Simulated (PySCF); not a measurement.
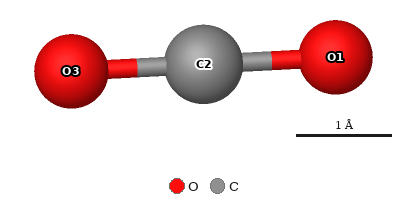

*The structure as given in the input (ball-and-stick view, seen at a tilt; atoms are numbered from 1 in the order of the input).*

Bond lengths as drawn: C–O 1.41 Å.

Geometry relaxation, with input and output: CO₂ (part 1 of 3)

System: CO₂.
Method: PBE/def2-TZVP, RKS (PySCF 2.14.0).

Figures and captions count atoms from 1; the log counts them from 0 in places.

### Input file (run.py)
```python
# CO2
import numpy
from pyscf import gto, dft, symm
from pyscf.hessian import thermo
from pyscf.geomopt.geometric_solver import kernel as optimise

mol = gto.M(
    atom='''
O    0.000000   0.000000  -1.405001
C    0.000000   0.000000   0.000000
O    0.000000   0.000000   1.405001
''',
    max_memory=2480,
    basis='def2-tzvp',
    verbose=4,
)

myscf = dft.RKS(mol, xc='pbe')
myscf.max_cycle = 100
converged, mol_eq = optimise(myscf, maxsteps=100)
print('converged:', converged)
print(mol_eq.tostring())

myscf.reset(mol_eq)
mol = mol_eq
myscf.kernel()
etot = myscf.e_tot
print('E(%s) = %.9f' % ('PBE', etot))
hess = myscf.Hessian().kernel()
modes = thermo.harmonic_analysis(mol, hess)
print('frequencies (1/cm)', numpy.round(modes['freq_wavenumber'], 1))
symm.geom.TOLERANCE = 1e-3  # for the symmetry number
th = thermo.thermo(myscf, modes['freq_au'], 298.15, 101325)
thermo.dump_thermo(mol, th)
```

Run on 1 thread of AMD EPYC (Zen 3), 32 GiB of memory available, shared host.

Launch command:
```bash
OMP_NUM_THREADS=1 python run.py
```

### The program's output
```
PySCF version 2.14.0

[INPUT] num. atoms = 3
[INPUT] num. electrons = 22
[INPUT] charge = 0
[INPUT] spin (= nelec alpha-beta = 2S) = 0
[INPUT] symmetry False subgroup None
[INPUT] Mole.unit = angstrom
[INPUT] Symbol           X                Y                Z      unit          X                Y                Z       unit  Magmom
[INPUT]  1 O      0.000000000000   0.000000000000  -1.405001000000 AA    0.000000000000   0.000000000000  -2.655067094740 Bohr   0.0
[INPUT]  2 C      0.000000000000   0.000000000000   0.000000000000 AA    0.000000000000   0.000000000000   0.000000000000 Bohr   0.0
[INPUT]  3 O      0.000000000000   0.000000000000   1.405001000000 AA    0.000000000000   0.000000000000   2.655067094740 Bohr   0.0

nuclear repulsion = 48.2097044754844
number of shells = 33
number of NR pGTOs = 138
number of NR cGTOs = 93
basis = def2-tzvp
ecp = {}
Create scanner for <class 'pyscf.grad.rks.Gradients'>
Create scanner for <class 'pyscf.dft.rks.RKS'>

#|     Arguments passed to driver run_optimizer():      |#
customengine              <pyscf.geomopt.geometric_solver.PySCFEngine object>
maxiter                   100
----------------------------------------------------------
Custom engine selected.
Bonds will be generated from interatomic distances less than 1.20 times sum of covalent radii
9 internal coordinates being used (instead of 9 Cartesians)
Internal coordinate system (atoms numbered from 1):
Distance 1-2
Distance 2-3
LinearAngleX 1-2-3
LinearAngleY 1-2-3
Translation-X 1-3
Translation-Y 1-3
Translation-Z 1-3
Rotation-A 1-3
Rotation-B 1-3
Rotation-C 1-3
<class 'geometric.internal.Distance'> : 2
<class 'geometric.internal.LinearAngle'> : 2
<class 'geometric.internal.TranslationX'> : 1
<class 'geometric.internal.TranslationY'> : 1
<class 'geometric.internal.TranslationZ'> : 1
<class 'geometric.internal.RotationA'> : 1
<class 'geometric.internal.RotationB'> : 1
<class 'geometric.internal.RotationC'> : 1
> ===== Optimization Info: ====
> Job type: Energy minimization
> Maximum number of optimization cycles: 100
> Initial / maximum trust radius (Angstrom): 0.100 / 0.300
> Convergence Criteria:
> Will converge when all 5 criteria are reached:
>  |Delta-E| < 1.00e-06
>  RMS-Grad  < 3.00e-04
>  Max-Grad  < 4.50e-04
>  RMS-Disp  < 1.20e-03
>  Max-Disp  < 1.80e-03
> === End Optimization Info ===

Geometry optimization cycle 1
Cartesian coordinates (Angstrom)
 Atom        New coordinates             dX        dY        dZ
   O   0.000000   0.000000  -1.405001    0.000000  0.000000  0.000000
   C   0.000000   0.000000   0.000000    0.000000  0.000000  0.000000
   O   0.000000   0.000000   1.405001    0.000000  0.000000  0.000000

WARN: Mole.unit (angstrom) is changed to Bohr

New geometry
   1 O      0.000000000000   0.000000000000  -1.405001000000 AA    0.000000000000   0.000000000000  -2.655067094740 Bohr
   2 C      0.000000000000   0.000000000000   0.000000000000 AA    0.000000000000   0.000000000000   0.000000000000 Bohr
   3 O      0.000000000000   0.000000000000   1.405001000000 AA    0.000000000000   0.000000000000   2.655067094740 Bohr

******** <class 'pyscf.scf.hf.RKS_Scanner'> ********
method = RKS_Scanner
initial guess = minao
damping factor = 0
level_shift factor = 0
DIIS = <class 'pyscf.scf.diis.CDIIS'>
diis_start_cycle = 1
diis_space = 8
diis_damp = 0
SCF conv_tol = 1e-09
SCF conv_tol_grad = None
SCF max_cycles = 100
direct_scf = True
direct_scf_tol = 1e-13
XC library pyscf.dft.libxc version 7.0.0
    S. Lehtola, C. Steigemann, M. J.T. Oliveira, and M. A.L. Marques.,  SoftwareX 7, 1–5 (2018)
XC functionals = pbe
    J. P. Perdew, K. Burke, and M. Ernzerhof.,  Phys. Rev. Lett. 77, 3865 (1996)
    J. P. Perdew, K. Burke, and M. Ernzerhof.,  Phys. Rev. Lett. 78, 1396 (1997)
    J. P. Perdew, K. Burke, and M. Ernzerhof.,  Phys. Rev. Lett. 77, 3865 (1996)
    J. P. Perdew, K. Burke, and M. Ernzerhof.,  Phys. Rev. Lett. 78, 1396 (1997)
radial grids:
    Treutler-Ahlrichs [JCP 102, 346 (1995); DOI:10.1063/1.469408] (M4) radial grids

becke partition: Becke, JCP 88, 2547 (1988); DOI:10.1063/1.454033
pruning grids: <function nwchem_prune>
grids dens level: 3
symmetrized grids: False
atomic radii adjust function: <function treutler_atomic_radii_adjust>
small_rho_cutoff = 0
Set gradient conv threshold to 3.16228e-05
Initial guess from minao.
tot grids = 42288
init E= -188.314845334044
  HOMO = -0.363538323774283  LUMO = -0.0993479819340169  gap/eV = 7.18899
cycle= 1 E= -188.052048793788  delta_E= 0.263  |g|= 1.19  |ddm|= 1.56
  HOMO = -0.192455753105904  LUMO = -0.0992458849898433  gap/eV = 2.53637
cycle= 2 E= -185.067895005086  delta_E= 2.98  |g|= 3.88  |ddm|= 2.15
  HOMO = -0.302159526878318  LUMO = -0.111062503650152  gap/eV = 5.20001
cycle= 3 E= -188.344361358647  delta_E= -3.28  |g|= 0.254  |ddm|= 1.65
  HOMO = -0.335503911362807  LUMO = -0.146024348324198  gap/eV = 5.15600
cycle= 4 E= -188.353118759506  delta_E= -0.00876  |g|= 0.0985  |ddm|= 0.129
  HOMO = -0.324760206113362  LUMO = -0.131619735627584  gap/eV = 5.25562
cycle= 5 E= -188.355241967291  delta_E= -0.00212  |g|= 0.0309  |ddm|= 0.0509
  HOMO = -0.325506570425243  LUMO = -0.131325353077329  gap/eV = 5.28394
cycle= 6 E= -188.3554030844  delta_E= -0.000161  |g|= 0.0108  |ddm|= 0.00824
  HOMO = -0.325609587797057  LUMO = -0.131063802778594  gap/eV = 5.29386
cycle= 7 E= -188.355425619367  delta_E= -2.25e-05  |g|= 0.00144  |ddm|= 0.00413
  HOMO = -0.325660760162148  LUMO = -0.131046230414279  gap/eV = 5.29573
cycle= 8 E= -188.355426025502  delta_E= -4.06e-07  |g|= 7.64e-05  |ddm|= 0.00061
  HOMO = -0.325660836685479  LUMO = -0.131050591250651  gap/eV = 5.29561
cycle= 9 E= -188.355426026751  delta_E= -1.25e-09  |g|= 3.57e-06  |ddm|= 3.58e-05
  HOMO = -0.325660956368766  LUMO = -0.131050523537367  gap/eV = 5.29562
cycle= 10 E= -188.355426026753  delta_E= -1.76e-12  |g|= 1.16e-07  |ddm|= 1.53e-06
  HOMO = -0.325660934138797  LUMO = -0.131050519814339  gap/eV = 5.29562
Extra cycle  E= -188.355426026753  delta_E= -6.54e-13  |g|= 5.43e-07  |ddm|= 2.78e-07
converged SCF energy = -188.355426026753

******** <class 'pyscf.grad.rhf.Gradients_Scanner'> for <class 'pyscf.scf.hf.RKS_Scanner'> ********
unit = Eh/Bohr
grid_response = False
--------------- RKS_Scanner gradients ---------------
         x                y                z
0 O    -0.0000000000     0.0000000000    -0.2129265154
1 C    -0.0000000000    -0.0000000000    -0.0000001065
2 O    -0.0000000000     0.0000000000     0.2129266219
----------------------------------------------
cycle 1: E = -188.355426027  dE = -188.355  norm(grad) = 0.301124
Step    0 : Gradient = 1.739e-01/2.129e-01 (rms/max) Energy = -188.3554260268
Hessian Eigenvalues: 5.00000e-02 5.00000e-02 5.00000e-02 ... 2.50000e-01 4.48017e-01 4.48017e-01

Geometry optimization cycle 2
Cartesian coordinates (Angstrom)
 Atom        New coordinates             dX        dY        dZ
   O   0.000000  -0.000000  -1.282527    0.000000 -0.000000  0.122474
   C   0.000000  -0.000000   0.000000    0.000000 -0.000000  0.000000
   O   0.000000  -0.000000   1.282527    0.000000 -0.000000 -0.122474
New geometry
   1 O      0.000000000000  -0.000000000000  -1.282526523070 AA    0.000000000000  -0.000000000000  -2.423623876093 Bohr
   2 C      0.000000000000  -0.000000000000   0.000000020428 AA    0.000000000000  -0.000000000000   0.000000038604 Bohr
   3 O      0.000000000000  -0.000000000000   1.282526502644 AA    0.000000000000  -0.000000000000   2.423623837493 Bohr

******** <class 'pyscf.scf.hf.RKS_Scanner'> ********
method = RKS_Scanner
initial guess = minao
damping factor = 0
level_shift factor = 0
DIIS = <class 'pyscf.scf.diis.CDIIS'>
diis_start_cycle = 1
diis_space = 8
diis_damp = 0
SCF conv_tol = 1e-09
SCF conv_tol_grad = None
SCF max_cycles = 100
direct_scf = True
direct_scf_tol = 1e-13
XC library pyscf.dft.libxc version 7.0.0
    S. Lehtola, C. Steigemann, M. J.T. Oliveira, and M. A.L. Marques.,  SoftwareX 7, 1–5 (2018)
XC functionals = pbe
    J. P. Perdew, K. Burke, and M. Ernzerhof.,  Phys. Rev. Lett. 77, 3865 (1996)
    J. P. Perdew, K. Burke, and M. Ernzerhof.,  Phys. Rev. Lett. 78, 1396 (1997)
    J. P. Perdew, K. Burke, and M. Ernzerhof.,  Phys. Rev. Lett. 77, 3865 (1996)
    J. P. Perdew, K. Burke, and M. Ernzerhof.,  Phys. Rev. Lett. 78, 1396 (1997)
radial grids:
    Treutler-Ahlrichs [JCP 102, 346 (1995); DOI:10.1063/1.469408] (M4) radial grids

becke partition: Becke, JCP 88, 2547 (1988); DOI:10.1063/1.454033
pruning grids: <function nwchem_prune>
grids dens level: 3
symmetrized grids: False
atomic radii adjust function: <function treutler_atomic_radii_adjust>
small_rho_cutoff = 0
Set gradient conv threshold to 3.16228e-05
tot grids = 42288
init E= -188.68471753492
  HOMO = -0.227729608671988  LUMO = 0.0354975461986838  gap/eV = 7.16278
cycle= 1 E= -188.418937780182  delta_E= 0.266  |g|= 0.32  |ddm|= 0.352
  HOMO = -0.336473428942356  LUMO = -0.12388617465192  gap/eV = 5.78479
cycle= 2 E= -188.298048012699  delta_E= 0.121  |g|= 0.868  |ddm|= 0.605
  HOMO = -0.350077059610527  LUMO = -0.0966262549887223  gap/eV = 6.89675
cycle= 3 E= -188.440103481764  delta_E= -0.142  |g|= 0.129  |ddm|= 0.388
  HOMO = -0.329345530701986  LUMO = -0.078887776399635  gap/eV = 6.81530
cycle= 4 E= -188.442859931317  delta_E= -0.00276  |g|= 0.00918  |ddm|= 0.0663
  HOMO = -0.329312124859464  LUMO = -0.0790861819085757  gap/eV = 6.80899
cycle= 5 E= -188.442871854177  delta_E= -1.19e-05  |g|= 0.00221  |ddm|= 0.0067
  HOMO = -0.329001168646771  LUMO = -0.0786392716969283  gap/eV = 6.81269
cycle= 6 E= -188.442872973477  delta_E= -1.12e-06  |g|= 0.000168  |ddm|= 0.0014
  HOMO = -0.329010669222591  LUMO = -0.0786442135310527  gap/eV = 6.81282
cycle= 7 E= -188.442872942547  delta_E= 3.09e-08  |g|= 0.00043  |ddm|= 0.000238
  HOMO = -0.32901129743744  LUMO = -0.0786444840097491  gap/eV = 6.81283
cycle= 8 E= -188.442872978485  delta_E= -3.59e-08  |g|= 6.35e-06  |ddm|= 0.000188
  HOMO = -0.329010769352207  LUMO = -0.0786435682499782  gap/eV = 6.81284
cycle= 9 E= -188.442872978493  delta_E= -8.41e-12  |g|= 4.8e-07  |ddm|= 3.77e-06
  HOMO = -0.32901067266598  LUMO = -0.0786435738032321  gap/eV = 6.81284
Extra cycle  E= -188.442872978493  delta_E= 4.83e-13  |g|= 1.49e-06  |ddm|= 7.77e-07
converged SCF energy = -188.442872978493

******** <class 'pyscf.grad.rhf.Gradients_Scanner'> for <class 'pyscf.scf.hf.RKS_Scanner'> ********
unit = Eh/Bohr
grid_response = False
--------------- RKS_Scanner gradients ---------------
         x                y                z
0 O    -0.0000000000     0.0000000000    -0.1520237563
1 C    -0.0000000000     0.0000000000     0.0000000424
2 O    -0.0000000000    -0.0000000000     0.1520237139
----------------------------------------------
cycle 2: E = -188.442872978  dE = -0.087447  norm(grad) = 0.214994
Step    1 : Displace = 1.000e-01/1.225e-01 (rms/max) Trust = 1.000e-01 (=) Grad = 1.241e-01/1.520e-01 (rms/max) E (change) = -188.4428729785 (-8.745e-02) Quality = 1.173
Hessian Eigenvalues: 5.00000e-02 5.00000e-02 5.00000e-02 ... 2.50000e-01 2.63144e-01 4.48017e-01

Geometry optimization cycle 3
Cartesian coordinates (Angstrom)
 Atom        New coordinates             dX        dY        dZ
   O   0.000000  -0.000000  -1.109321    0.000000  0.000000  0.173205
   C   0.000000   0.000000  -0.000000    0.000000  0.000000 -0.000000
   O   0.000000   0.000000   1.109321    0.000000  0.000000 -0.173205
New geometry
   1 O      0.000000000000  -0.000000000000  -1.109321417893 AA    0.000000000000  -0.000000000000  -2.096313663933 Bohr
   2 C      0.000000000000   0.000000000000  -0.000000028375 AA    0.000000000000   0.000000000000  -0.000000053621 Bohr
   3 O      0.000000000000   0.000000000000   1.109321446295 AA    0.000000000000   0.000000000000   2.096313717605 Bohr

******** <class 'pyscf.scf.hf.RKS_Scanner'> ********
method = RKS_Scanner
initial guess = minao
damping factor = 0
level_shift factor = 0
DIIS = <class 'pyscf.scf.diis.CDIIS'>
diis_start_cycle = 1
diis_space = 8
diis_damp = 0
SCF conv_tol = 1e-09
SCF conv_tol_grad = None
SCF max_cycles = 100
direct_scf = True
direct_scf_tol = 1e-13
XC library pyscf.dft.libxc version 7.0.0
    S. Lehtola, C. Steigemann, M. J.T. Oliveira, and M. A.L. Marques.,  SoftwareX 7, 1–5 (2018)
XC functionals = pbe
    J. P. Perdew, K. Burke, and M. Ernzerhof.,  Phys. Rev. Lett. 77, 3865 (1996)
    J. P. Perdew, K. Burke, and M. Ernzerhof.,  Phys. Rev. Lett. 78, 1396 (1997)
    J. P. Perdew, K. Burke, and M. Ernzerhof.,  Phys. Rev. Lett. 77, 3865 (1996)
    J. P. Perdew, K. Burke, and M. Ernzerhof.,  Phys. Rev. Lett. 78, 1396 (1997)
radial grids:
    Treutler-Ahlrichs [JCP 102, 346 (1995); DOI:10.1063/1.469408] (M4) radial grids
```

Cost: the PySCF run behind this (3 atoms in its input) took 85 s (wall time) on one thread of AMD EPYC 7R13 (Zen 3). The machine was shared with other jobs.
